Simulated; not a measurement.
## Ca3PbO: single-point calculation

Ca3PbO (P4/mmm, 5 atoms in the cell), computed with DFT r2SCAN, scalar-relativistic, plane waves, PAW, no spin polarisation.

The structure derives from an entry of the Crystallography Open Database. It belongs to a series of runs on one base structure; here: ratio of the length along z to the lengths across it x 1.1, volume and fractional coordinates fixed. Figures and captions count atoms from 1; the log counts them from 0 in places.

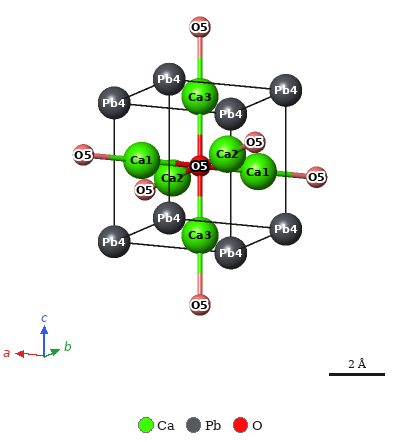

Fig. 1: The structure as given in the input (ball-and-stick view of the cell of the calculation, seen at an oblique angle; neighbours outside the cell are drawn fainter; atoms are numbered from 1 in the order of the input). An atom can appear more than once, as a periodic image.

Input
```yaml
crystal:
  lattice:
    - [4.6954309469, 0.0, 0.0]
    - [0.0, 4.6954309469, 0.0]
    - [0.0, 0.0, 5.1649740416]
  atoms:
    - { symbol: Ca, position: [0.0, 0.5, 0.5] }
    - { symbol: Ca, position: [0.5, 0.0, 0.5] }
    - { symbol: Ca, position: [0.5, 0.5, 0.0] }
    - { symbol: Pb, position: [0.0, 0.0, 0.0] }
    - { symbol: O, position: [0.5, 0.5, 0.5] }
basis:
  ecutwfc: 500
kpoints:
  mp_grid: { grid: [8, 8, 8] }
hamiltonian:
  xc: r2scan
scf:
  occupations: { method: gaussian, width: 0.03 }
output:
  forces: true
  stress: true
  eigenvalues: true
```

Machine: 1 thread of Oxide Virtual Turin-like (Zen 5), 32 GiB of memory available, shared host.

Launched with:
```bash
dft run input.yaml --threads 1 --pin off --max-ram 2560MiB --backend cpu --events-out ev --progress --plain --runs-dir out
```

Log
```
Engine: dft, x86_64-unknown-linux-gnu
Pseudopotentials: kind: paw
Pseudopotential: Ca, paw, valence charge 10, recommended cutoff 500 eV (meta_gga), Ca.paw
Pseudopotential: Pb, paw, valence charge 14, recommended cutoff 500 eV (meta_gga), Pb.paw
Pseudopotential: O, paw, valence charge 6, recommended cutoff 500 eV (meta_gga), O.paw
Functional definition: r2SCAN
  parameter k0 = 0.174
  parameter k1 = 0.065
  parameter a1 = 4.9479
  exchange = r2scan_x(k0 = k0, k1 = k1, a1 = a1)
  correlation = r2scan_c
Crystal: 5 atoms, lattice volume = 113.873 Å³
Basis set: ecut = 500 eV, 2915 PW (Γ), exchange–correlation on 144×144×160 points (64 copies of the dense FFT grid, shifted against one another)
Bands: 30, of which v1, the nominal top of the filled ones, is band 25 counted from 1 (24 counted from 0)
Symmetry: 16 space group operations
Space group: P4/mmm (ITA 123), of the structure as read, at distance tolerance 4.8e-5 Å
k-points: 75 of 512
Non-local potential: Ca, projectors of the file, l = 0: 3, l = 1: 2, l = 2: 2
Non-local potential: Pb, projectors of the file, l = 0: 2, l = 1: 2, l = 2: 2, l = 3: 2
Non-local potential: O, projectors of the file, l = 0: 2, l = 1: 2, l = 2: 1
PAW form: soft (Blöchl's): semilocal exchange-correlation on the pseudo side does not see the compensation charge
PAW frozen core: Ca, regenerated for the run's functional (the file was generated under x = pbe(κ = 0.804, μ = 0.2195149727645171), c = pbe(β = 0.06672455060314922))
PAW frozen core: Pb, regenerated for the run's functional (the file was generated under x = pbe(κ = 0.804, μ = 0.2195149727645171), c = pbe(β = 0.06672455060314922))
PAW frozen core: O, regenerated for the run's functional (the file was generated under x = pbe(κ = 0.804, μ = 0.2195149727645171), c = pbe(β = 0.06672455060314922))
PAW one-centre angular grid: Ca, 302 points (default); XC on 160 Gauss nodes
PAW one-centre angular grid: Pb, 590 points (default); XC on 160 Gauss nodes
PAW one-centre angular grid: O, 302 points (default); XC on 160 Gauss nodes
Initial density: superposition of atomic densities (neutral atoms: chi_scale 0, normalization atom), corrected by the library's trained network
Initial wavefunctions: pseudopotential atomic-orbital guess
Functional: x = r2scan, c = r2scan; τ floored in thin density (d = 2e-4 eV/Å³)
SCF iter   1: F=—  HF=-17960.327968 eV  |F-HF|=—  |Δ(HF+E_count)|=         —  Δρ=9.16e-3  dr2=1.56e-1  dr2_τ=8.08e-2  ethr=1.77e-3  ⟨swp⟩=9.6  Hψ=11744  notcnv=0
preconditioner: auto → Resta (q_TF=auto, 2.379 Å⁻¹)  ε∞=5.2  [insulator: Δε(μ)=0.056 eV  Ē_g=6.374 eV  σ=0.030 eV  W_gap=0.70  n_scr=26 (ndim 8)  ℏωp=13.0 eV  f_vac=0.000  D(μ)=0.31/eV (n_scr^D=0)  ε∞_Penn≈5.2]
SCF iter   2: F=—  HF=-17960.508084 eV  |F-HF|=—  |Δ(HF+E_count)|=   1.80e-1  Δρ=4.43e-3  dr2=3.71e-2  dr2_τ=1.66e-3  ethr=3.13e-4  ⟨swp⟩=2.9  Hψ=4277  notcnv=0  defer=74
preconditioner: auto → Kerker (q_TF=auto, 2.379 Å⁻¹)  [metal: Δε(μ)=0.025 eV  Ē_g=11.525 eV  σ=0.030 eV  W_gap=0.40  n_scr=26 (ndim 8)  ℏωp=17.0 eV  f_vac=0.000  D(μ)=0.57/eV (n_scr^D=0)]
SCF iter   3: F=—  HF=-17960.501529 eV  |F-HF|=—  |Δ(HF+E_count)|=   6.55e-3  Δρ=1.29e-3  dr2=4.48e-3  dr2_τ=3.28e-4  ethr=7.43e-5  ⟨swp⟩=2.9  Hψ=3156  notcnv=0  defer=74
SCF iter   4: F=—  HF=-17960.501256 eV  |F-HF|=—  |Δ(HF+E_count)|=   2.73e-4  Δρ=5.69e-4  dr2=6.90e-4  dr2_τ=3.41e-5  ethr=8.95e-6  ⟨swp⟩=2.0  Hψ=2830  notcnv=0  defer=74
SCF iter   5: F=—  HF=-17960.501238 eV  |F-HF|=—  |Δ(HF+E_count)|=   1.87e-5  Δρ=2.57e-4  dr2=1.24e-4  dr2_τ=5.57e-6  ethr=1.38e-6  ⟨swp⟩=2.0  Hψ=2625  notcnv=0  defer=74
SCF iter   6: F=—  HF=-17960.501218 eV  |F-HF|=—  |Δ(HF+E_count)|=   1.93e-5  Δρ=1.18e-4  dr2=2.69e-5  dr2_τ=9.69e-7  ethr=2.49e-7  ⟨swp⟩=2.0  Hψ=3152  notcnv=0  defer=74
SCF iter   7: F=—  HF=-17960.501216 eV  |F-HF|=—  |Δ(HF+E_count)|=   2.67e-6  Δρ=2.88e-5  dr2=1.75e-6  dr2_τ=5.06e-8  ethr=5.38e-8  ⟨swp⟩=2.0  Hψ=3162  notcnv=0  defer=73
SCF iter   8: F=—  HF=-17960.501216 eV  |F-HF|=—  |Δ(HF+E_count)|=   8.39e-7  Δρ=1.33e-5  dr2=1.89e-7  dr2_τ=1.04e-8  ethr=3.50e-9  ⟨swp⟩=2.0  Hψ=3151  notcnv=0  defer=73
SCF iter   9: F=-17960.501217 eV  HF=-17960.501217 eV  |F-HF|=3.47e-9  |Δ(HF+E_count)|=   4.36e-8  Δρ=2.42e-6  dr2=9.17e-9  dr2_τ=2.67e-10  ethr=2.00e-10  ⟨swp⟩=11.1  Hψ=9659  notcnv=0
SCF 1 converged in 9 iterations: F = -17960.501217 eV  dr2 = 9.17e-9
  greatest PAW one-centre occupation: 0.995 electrons in one spin orbital (limit 2), on the Ca atom at site 0 (counted from 0), in its partial waves of l = 0
SCF converged after 9 iterations
Free energy (F): -17960.501217 eV
Harris-Foulkes:  -17960.501217 eV  (|F-HF|=3.47e-9)
Internal energy: -17960.500967 eV  (E = F + TS)
E sigma→0 (E₀):  -17960.501092 eV
Entropy (-TS):   -0.000250 eV (-0.050 meV/atom)
Fermi energy:    9.769429 eV
--- Per-component energies (eV) ---
  E_band       = -459.128503
  E_kinetic    = 1306.331322
  E_local      = -3472.575417  (includes V_loc(G=0)·N_el)
  E_nonlocal   = 586.673426
  E_hartree    = 1238.262669
  E_xc         = -692.982587
  E_vxc        = -834.738043  (∫ρ·V_xc dr)
  E_paw        = -13190.672744  (= ΣΔE_a)
  E_vpaw       = -573.999381  (= ΣTr[D̂ρ^β])
  E_aug_tail   = 0.001009  (compensation charges beyond the density's cutoff)
  E_vtau       = 52.653332  (kinetic-family band-sum trace: ∫τ·v_τ [+ j·A + Jᵃ·Aᵃ] dr)
  E_ewald      = -3735.810211
  E_core_change = 0.271566  (= ΣΔE_core)
  E_smearing   = -0.000250  (= −TS)
  E_closure    = -0.000000  (closes the sum)
  Σ components = -17960.501217   (vs F -17960.501217, Δ=0.00e0)
--- Forces (eV/Å), atoms counted from 1 ---
  atom   1  Ca     0.00000000     0.00000000     0.00000000
  atom   2  Ca    -0.00000000    -0.00000000     0.00000000
  atom   3  Ca     0.00000000     0.00000000     0.00000000
  atom   4  Pb     0.00000000     0.00000000     0.00000000
  atom   5  O      0.00000000    -0.00000000     0.00000000
  max |Σ_I F_I| component: 4.97e-29 eV/Å
--- Stress (GPa, compression-positive) ---
        2.854225       0.000000       0.000000
        0.000000       2.854225       0.000000
        0.000000       0.000000      -4.860134
  P = ⅓ Tr σ = 0.2828 GPa (2.828 kbar)
--- Band table (eV; the first three rows and the last of 75) ---
  k-point 0: bands = ["-33.5575", "-33.4977", "-33.4531", "-13.8929", "-13.8873", "-13.8873", "-13.6540", "-13.6540", "-13.6278", "-13.5611", "-13.4996", "-13.4996", "-10.4266", "-6.9676", "-6.9600", "-6.9600", "-6.9590", "-6.9395", "0.5150", "5.0708", "5.3553", "5.3553", "9.2320", "9.5577", "10.0385", "10.0385", "10.1817", "10.7315", "10.7315", "10.8523"]
  k-point 1: bands = ["-33.5552", "-33.5000", "-33.4531", "-13.8880", "-13.8836", "-13.8836", "-13.6550", "-13.6550", "-13.6285", "-13.5816", "-13.5028", "-13.5028", "-10.4001", "-6.9661", "-6.9590", "-6.9590", "-6.9589", "-6.9387", "0.5601", "4.9960", "5.3487", "5.3487", "8.2375", "9.7584", "9.7584", "10.2775", "10.3356", "10.8817", "11.1128", "11.1128"]
  k-point 2: bands = ["-33.5488", "-33.5063", "-33.4531", "-13.8742", "-13.8742", "-13.8728", "-13.6576", "-13.6576", "-13.6339", "-13.6303", "-13.5104", "-13.5104", "-10.3367", "-6.9623", "-6.9588", "-6.9566", "-6.9566", "-6.9367", "0.6748", "4.8307", "5.3330", "5.3330", "7.2155", "9.4006", "9.4006", "10.5449", "10.9136", "10.9584", "11.7662", "11.7662"]
  k-point 74: bands = ["-33.5239", "-33.4899", "-33.4899", "-14.5206", "-13.9332", "-13.7995", "-13.7995", "-13.6015", "-13.5468", "-13.5468", "-13.5395", "-13.4021", "-9.3756", "-6.9664", "-6.9664", "-6.9662", "-6.9472", "-6.9024", "1.3331", "4.0718", "4.0718", "4.1956", "7.9125", "7.9125", "7.9845", "10.7730", "10.7730", "11.6027", "12.4589", "12.4589"]
```

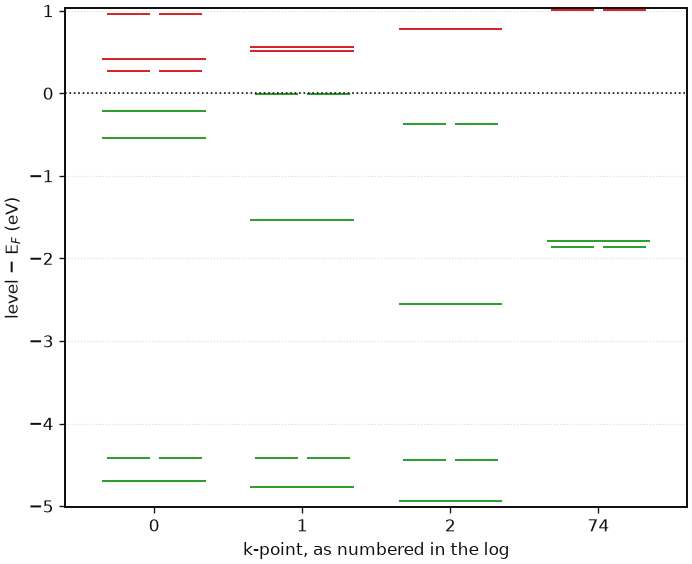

Fig. 2: Kohn–Sham levels near the Fermi level (dotted) at the few k-points that the log prints; levels within 0.02 eV of each other stand side by side. The system is metallic on the full mesh.

Results in brief

| quantity | value |
| --- | --- |
| outcome | converged |
| space group (tolerance 0.01 Å) | P4/mmm (123) |
| electrons treated | 50 |
| free energy | −17960.5012 eV |
| Fermi energy | 9.769 eV |
| gap on the k-point mesh | none (metallic) |
| pressure | 0.28 GPa |
| largest force (length of the vector) | under 0.001 eV/Å |
| wall time | 29 s |
| peak memory | 0.78 GiB |

Notes

Spin–orbit coupling is left out, which matters for Pb.
